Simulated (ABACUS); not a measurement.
**Band-structure run, with input and output: MnSe (part 1 of 2)**

The run: band-structure run of MnSe (F-43m, 2 atoms in the cell). Method and program: Kohn-Sham DFT of a periodic cell, LDA, PseudoDojo NC SR 0.4.1 LDA stringent, spin-polarised (ABACUS 3.10.1).

The structure derives from an entry of the Crystallography Open Database. It belongs to a series of runs on one base structure; here: bands on the converged density.

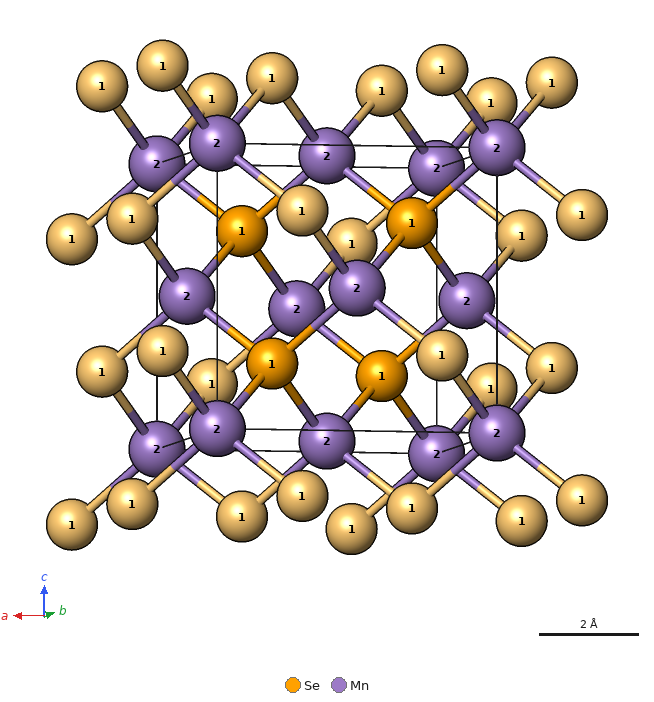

Fig. 1: The structure as given in the input (ball-and-stick view of the cell 4 times as large as that of the calculation, set on its symmetry axes, seen at an oblique angle; neighbours outside the cell are drawn fainter; atoms are numbered from 1 in the order of the input). Near neighbours in the crystal (not all of them lie inside the picture): Se has 4 Mn at 2.52 Å; Mn has 4 Se at 2.52 Å.

### Key numbers

| quantity | value |
| --- | --- |
| outcome | converged |
| space group (tolerance 0.01 Å) | F-43m (216) |
| electrons treated | 39 |
| Fermi energy of the self-consistent step | 8.369 eV |
| net moment of the cell | 4.69 μB |
| integrated absolute moment | 4.69 μB |
| hardware | 4 threads of AMD EPYC (Zen 5), 16 GiB of memory available, shared host |

### Input file
```
INPUT_PARAMETERS
suffix              MnSe
calculation         nscf
basis_type          pw
pseudo_dir          ./
symmetry            -1
dft_functional      pz
ecutwfc             131.0
pseudo_rcut         10
nspin               2
nbands              32
ks_solver           dav
smearing_method     fd
smearing_sigma      0.00367493
scf_thr             1e-08
scf_nmax            100
mixing_type         broyden
mixing_beta         0.4
init_chg            file
pw_diag_thr         1e-07
out_band            1
kpar                4
```

### File STRU
```
ATOMIC_SPECIES
Se 78.9710 Se.upf
Mn 54.9380 Mn.upf

LATTICE_CONSTANT
1.8897261246

LATTICE_VECTORS
0.0000000000 2.9100000000 2.9100000000
2.9100000000 0.0000000000 2.9100000000
2.9100000000 2.9100000000 0.0000000000

ATOMIC_POSITIONS
Direct

Se
0.0
1
0.7500000000 0.7500000000 0.7500000000 1 1 1 mag 0

Mn
0.0
1
0.0000000000 0.0000000000 0.0000000000 1 1 1 mag 4
```

### File KPT
```
K_POINTS
12
Line
0.00000000 0.00000000 0.00000000 10 // G
0.50000000 0.00000000 0.50000000 10 // X
0.50000000 0.25000000 0.75000000 10 // W
0.37500000 0.37500000 0.75000000 10 // K
0.00000000 0.00000000 0.00000000 10 // G
0.50000000 0.50000000 0.50000000 10 // L
0.62500000 0.25000000 0.62500000 10 // U
0.50000000 0.25000000 0.75000000 10 // W
0.50000000 0.50000000 0.50000000 10 // L
0.37500000 0.37500000 0.75000000 1 // K
0.62500000 0.25000000 0.62500000 10 // U
0.50000000 0.00000000 0.50000000 1 // X
```

Run as:
```bash
OMP_NUM_THREADS=1 mpirun -np 4 abacus > log
```

### The program's output
```
ABACUS v3.10.1

               Atomic-orbital Based Ab-initio Computation at UStc

 ------------------------------------------------------------------------------------

 READING GENERAL INFORMATION
                           global_out_dir = OUT.MnSe/
                           global_in_card = INPUT
                               pseudo_dir = ./
                              orbital_dir =
                                    DSIZE = 4
                                    GSIZE = 1

 READING UNITCELL INFORMATION
                                    ntype = 2
                  lattice constant (Bohr) = 1.88973
              lattice constant (Angstrom) = 1

 READING ATOM TYPE 1
                               atom label = Se
                      L=0, number of zeta = 1
                      L=1, number of zeta = 1
                      L=2, number of zeta = 1
             number of atom for this type = 1
               magnetization of element 1 = 0

 READING ATOM TYPE 2
                               atom label = Mn
                      L=0, number of zeta = 1
                      L=1, number of zeta = 1
                      L=2, number of zeta = 1
             number of atom for this type = 1
               magnetization of element 2 = 4

                        TOTAL ATOM NUMBER = 2
DIRECT COORDINATES
    atom                   x                   y                   z     mag                  vx                  vy                  vz
taud_Se1            0.7500000000        0.7500000000        0.7500000000  0.0000        0.0000000000        0.0000000000        0.0000000000
taud_Mn1            0.0000000000        0.0000000000        0.0000000000  4.0000        0.0000000000        0.0000000000        0.0000000000

                          Volume (Bohr^3) = 332.587
                             Volume (A^3) = 49.2843

 Lattice vectors: (Cartesian coordinate: in unit of a_0)
                   +0               +2.91               +2.91
                +2.91                  +0               +2.91
                +2.91               +2.91                  +0
 Reciprocal vectors: (Cartesian coordinate: in unit of 2 pi/a_0)
            -0.171821           +0.171821           +0.171821
            +0.171821           -0.171821           +0.171821
            +0.171821           +0.171821           -0.171821
 The esolver type has been set to : ksdft_pw

                PAO radial cut off (Bohr) = 10

 Read in pseudopotential file is Se.upf
                     pseudopotential type = NC
          exchange-correlation functional = SLAPWNOGXNOGC
                 nonlocal core correction = 1
                        valence electrons = 24
                                     lmax = 2
                           number of zeta = 5
                     number of projectors = 6
                           L of projector = 0
                           L of projector = 0
                           L of projector = 1
                           L of projector = 1
                           L of projector = 2
                           L of projector = 2
 XC functional updated to : pz
          exchange-correlation functional = PZ
                PAO radial cut off (Bohr) = 10

 Read in pseudopotential file is Mn.upf
                     pseudopotential type = NC
          exchange-correlation functional = SLA PW NOGXNOGC
                 nonlocal core correction = 1
                        valence electrons = 15
                                     lmax = 2
                           number of zeta = 4
                     number of projectors = 6
                           L of projector = 0
                           L of projector = 0
                           L of projector = 1
                           L of projector = 1
                           L of projector = 2
                           L of projector = 2
 XC functional updated to : pz
          exchange-correlation functional = PZ
     initial pseudo atomic orbital number = 23
 The readin total magnetization is 4

 SETUP THE ELECTRONS NUMBER
            electron number of element Se = 24
      total electron number of element Se = 24
            electron number of element Mn = 15
      total electron number of element Mn = 15
            AUTOSET number of electrons:  = 39
                           occupied bands = 20
                                   NBANDS = 32
                                   NLOCAL = 18

%%%%%%%%%%%%%%%%%%%%%%%%%%%%%%%%%%%%%%%%%%%%%%%%%%%%%%%%%%%%%%%%%%%%%%%%%%%%%%%%%%%%%%%%%%%%%%%%%%%%%%%%%%
 Warning: the number of valence electrons in pseudopotential > 6 for Se: [Ar] 3d10 4s2 4p4
 Warning: the number of valence electrons in pseudopotential > 7 for Mn: [Ar] 3d5 4s2
 Pseudopotentials with additional electrons can yield (more) accurate outcomes, but may be less efficient.
 If you're confident that your chosen pseudopotential is appropriate, you can safely ignore this warning.
%%%%%%%%%%%%%%%%%%%%%%%%%%%%%%%%%%%%%%%%%%%%%%%%%%%%%%%%%%%%%%%%%%%%%%%%%%%%%%%%%%%%%%%%%%%%%%%%%%%%%%%%%%

 SETUP THE PLANE WAVE BASIS
 energy cutoff for charge/potential (unit:Ry) = 524
            fft grid for charge/potential = [ 60, 60, 60 ]
                        fft grid division = [ 1, 1, 1 ]
        big fft grid for charge/potential = [ 60, 60, 60 ]
                                     nbxx = 216000
                                     nrxx = 216000

 SETUP PLANE WAVES FOR CHARGE/POTENTIAL
                    number of plane waves = 67337
                         number of sticks = 2185

 PARALLEL PW FOR CHARGE/POTENTIAL
     PROC   COLUMNS(POT)             PW
        1           2185          67337
 --------------- sum -------------------
        1           2185          67337
                            number of |g| = 538
                                  max |g| = 47.3542
                                  min |g| = 0

----------- Double Check Mixing Parameters Begin ------------
mixing_type: broyden
mixing_beta: 0.4
mixing_gg0: 1
mixing_gg0_min: 0.1
mixing_beta_mag: 1.6
mixing_gg0_mag: 0
mixing_ndim: 8
----------- Double Check Mixing Parameters End ------------

 SETUP K-POINTS
                                    nspin = 2
                                   nkstot = 102
K-POINTS DIRECT COORDINATES
 KPOINTS    DIRECT_X    DIRECT_Y    DIRECT_Z  WEIGHT
       1  0.00000000  0.00000000  0.00000000  1.0000
       2  0.05000000  0.00000000  0.05000000  1.0000
       3  0.10000000  0.00000000  0.10000000  1.0000
       4  0.15000000  0.00000000  0.15000000  1.0000
       5  0.20000000  0.00000000  0.20000000  1.0000
       6  0.25000000  0.00000000  0.25000000  1.0000
       7  0.30000000  0.00000000  0.30000000  1.0000
       8  0.35000000  0.00000000  0.35000000  1.0000
       9  0.40000000  0.00000000  0.40000000  1.0000
      10  0.45000000  0.00000000  0.45000000  1.0000
      11  0.50000000  0.00000000  0.50000000  1.0000
      12  0.50000000  0.02500000  0.52500000  1.0000
      13  0.50000000  0.05000000  0.55000000  1.0000
      14  0.50000000  0.07500000  0.57500000  1.0000
      15  0.50000000  0.10000000  0.60000000  1.0000
      16  0.50000000  0.12500000  0.62500000  1.0000
      17  0.50000000  0.15000000  0.65000000  1.0000
      18  0.50000000  0.17500000  0.67500000  1.0000
      19  0.50000000  0.20000000  0.70000000  1.0000
      20  0.50000000  0.22500000  0.72500000  1.0000
      21  0.50000000  0.25000000  0.75000000  1.0000
      22  0.48750000  0.26250000  0.75000000  1.0000
      23  0.47500000  0.27500000  0.75000000  1.0000
      24  0.46250000  0.28750000  0.75000000  1.0000
      25  0.45000000  0.30000000  0.75000000  1.0000
      26  0.43750000  0.31250000  0.75000000  1.0000
      27  0.42500000  0.32500000  0.75000000  1.0000
      28  0.41250000  0.33750000  0.75000000  1.0000
      29  0.40000000  0.35000000  0.75000000  1.0000
      30  0.38750000  0.36250000  0.75000000  1.0000
[... 72 further k points ...]

           k-point number in this process = 26
       minimum distributed K point number = 25
                             nks(nspin=2) = 52
                          nkstot(nspin=2) = 204

[... K-POINTS CARTESIAN COORDINATES: 52 rows ...]

[... K-POINTS DIRECT COORDINATES: 52 rows ...]

 SETUP PLANE WAVES FOR WAVE FUNCTIONS
     energy cutoff for wavefunc (unit:Ry) = 131
              fft grid for wave functions = [ 60, 60, 60 ]
                    number of plane waves = 9841
                         number of sticks = 595

 PARALLEL PW FOR WAVE FUNCTIONS
     PROC   COLUMNS(POT)             PW
        1            595           9841
 --------------- sum -------------------
        1            595           9841

 SETUP NONLOCAL PSEUDOPOTENTIALS IN PLANE WAVE BASIS
 Se non-local projectors:
 projector 1 L=0
 projector 2 L=0
 projector 3 L=1
 projector 4 L=1
 projector 5 L=2
 projector 6 L=2
 Mn non-local projectors:
 projector 1 L=0
 projector 2 L=0
 projector 3 L=1
 projector 4 L=1
 projector 5 L=2
 projector 6 L=2
      TOTAL NUMBER OF NONLOCAL PROJECTORS = 36

 Init Non-Local PseudoPotential table :
 Init Non-Local-Pseudopotential done.

                                     npwx = 8454

 Make real space PAO into reciprocal space.
       max mesh points in Pseudopotential = 1001
     dq(describe PAO in reciprocal space) = 0.01
                                    max q = 1378

 number of pseudo atomic orbitals for Se is 5
WARNING: norm of atomic wavefunction # 5 of atomic type Se is 0.999992, renormalized

 number of pseudo atomic orbitals for Mn is 4
WARNING: norm of atomic wavefunction # 4 of atomic type Mn is 0.999895, renormalized

 -------------------------------------------
 NONSELF-CONSISTENT
 -------------------------------------------
                                 init_chg = file
 try to read charge from file
 Read in the charge density: OUT.MnSe//MnSe-CHARGE-DENSITY.restart

 PW ALGORITHM --------------- ION=   1  ELEC=   1--------------------------------

 k(1/204) Iter steps (avg)=9 threshold=1e-07

 k(2/204) Iter steps (avg)=9 threshold=1e-07

 k(3/204) Iter steps (avg)=9 threshold=1e-07
 k(4/204) Iter steps (avg)=9 threshold=1e-07
 k(5/204) Iter steps (avg)=9 threshold=1e-07
 k(6/204) Iter steps (avg)=10 threshold=1e-07
 k(7/204) Iter steps (avg)=11 threshold=1e-07
 k(8/204) Iter steps (avg)=12 threshold=1e-07
 k(9/204) Iter steps (avg)=11 threshold=1e-07
 k(10/204) Iter steps (avg)=14 threshold=1e-07
 k(11/204) Iter steps (avg)=12 threshold=1e-07
 k(12/204) Iter steps (avg)=13 threshold=1e-07
 k(13/204) Iter steps (avg)=14 threshold=1e-07
 k(14/204) Iter steps (avg)=12 threshold=1e-07
 k(15/204) Iter steps (avg)=11 threshold=1e-07
 k(16/204) Iter steps (avg)=10 threshold=1e-07
 k(17/204) Iter steps (avg)=10 threshold=1e-07
 k(18/204) Iter steps (avg)=11 threshold=1e-07
```
